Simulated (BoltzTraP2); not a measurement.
# CsH: S against the chemical potential

CsH in the cubic space group Fm3̄m, with a = 6.376 Å. Bands from the unnamed code with PBEsol, interpolated and summed by BoltzTraP2 with a constant relaxation time.

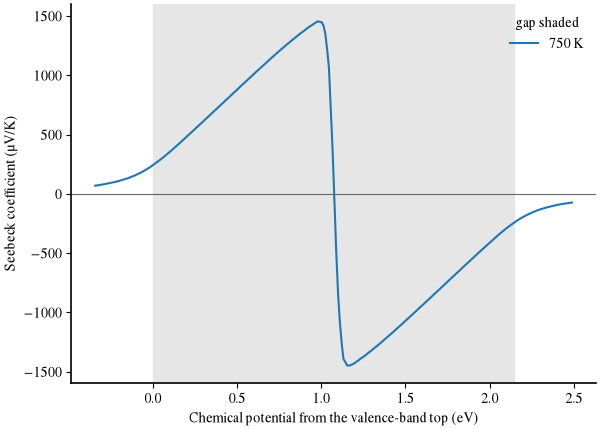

At 750 K S reaches 1455 µV/K on the hole side of the gap and −1449 µV/K on the electron side. It passes through zero at 1.08 eV, where the parts of holes and electrons cancel, close to the middle of the gap. The rule of Goldsmid and Sharp, E_g ≈ 2e|S|T at the largest |S|, gives 2.18 eV; the gap of these bands is 2.15 eV. PBEsol tends to make gaps too small, and the peaks with them.

Unless a measurement is named, the values are calculated.

Measured cost of this study's runs, whether or not they are used above (PBEsol, CsH, 2 atoms), all on 2 threads of Intel Xeon Platinum 8375C at 2.90GHz (Ice Lake), shared host:

| program | run | k-mesh | cutoff | dense mesh | wall time |
| --- | --- | --- | --- | --- | --- |
| unnamed code | SCF | 8×8×8 | 420 eV | – | 0.79 s |
| unnamed code | SCF, dense-mesh levels and bands, from a saved state | 8×8×8 | 420 eV | 18×18×18 | 2.4 s |
| BoltzTraP2 | BoltzTraP2 interpolation and integration | – | – | 18×18×18 | 4.6 s |
